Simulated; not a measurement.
## Electronic structure of TiO₂ in real space

```
Ti O
1.0
     4.58806    0.00000    0.00000
     0.00000    4.58806    0.00000
     0.00000    0.00000    2.71521
Ti O
2 4
Direct
  0.00000 0.00000 0.00000
  0.50000 0.50000 0.50000
  0.30395 0.30395 0.00000
  0.19605 0.80395 0.50000
  0.69605 0.69605 0.00000
  0.80395 0.19605 0.50000
```

Space group P4₂/mnm; a point of a scan over the structure, not its minimum; not relaxed (largest force 0.7 eV/Å); computed pressure about 22 GPa in this cell; computed without spin polarisation; PAW files of the earlier set (soft_1).

The calculation used DFT LDA, scalar-relativistic, plane waves, PAW.

The density is the valence pseudo-density of a PAW calculation; it isn't the true density close to the nuclei.

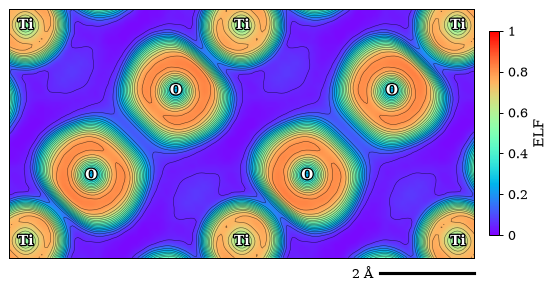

Figure 1. Electron localisation function on the (001) plane of the conventional cell.

Question: What do the fields say about this system?

Answer:
- The plane passes through Ti and O nuclei.
- Ti–O (1.97 Å): the ELF peaks at about 0.85 in the valence shell of O, 0.6 Å from its nucleus, and is about 0.20 at the midpoint; no shared electron pair shows on this line.
- The features right at Ti lie inside the PAW spheres, where the map follows smoothed inner orbitals and isn't to be read closely.

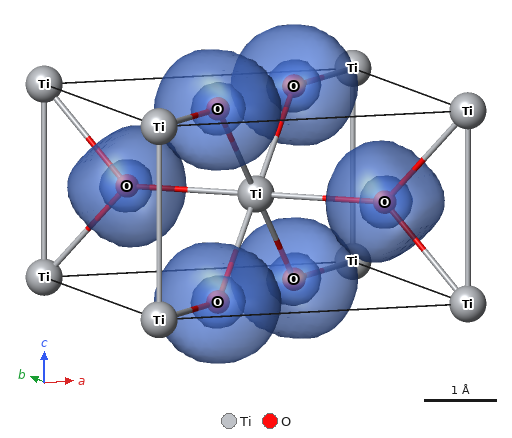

Figure 2. Isosurface of the electron localisation function at 0.7 (blue), seen slightly off an axis. Core shells and regions of very low density are left out. Sticks mark near contacts.

Question: Where are the electrons localised?

Answer: The ELF exceeds this value in four regions wrapped around O (the valence shell of each), counted in one cell of 6 atoms. Any copies at cell faces, edges or corners count once. Profiles from the grid: Ti–O (1.86 Å): the ELF peaks at about 0.80 in the valence shell of O, 0.6 Å from its nucleus, and drops to about 0.20 between the two atoms; no localised pair shows between them. Ti–Ti (2.72 Å): the ELF is about 0.10 at the midpoint; no localised pair shows between them.

Question: Metal or insulator at this level of theory?

Answer: It is gapped, with a Kohn–Sham gap of 2.1 eV on the k-point mesh (the band edges may lie off the mesh, which would make the gap smaller).

Cost: the LDA single point behind this (6 atoms in its input) took 17 s (wall time) on 2 threads of Arm Neoverse N1, with a peak memory of 0.43 GiB. Command: `dft run input.yaml --threads 2 --pin off --max-ram 4096MiB --backend cpu --events-out ev --progress --plain --runs-dir out`. The host was shared, so the time is rough. The program was a development build.
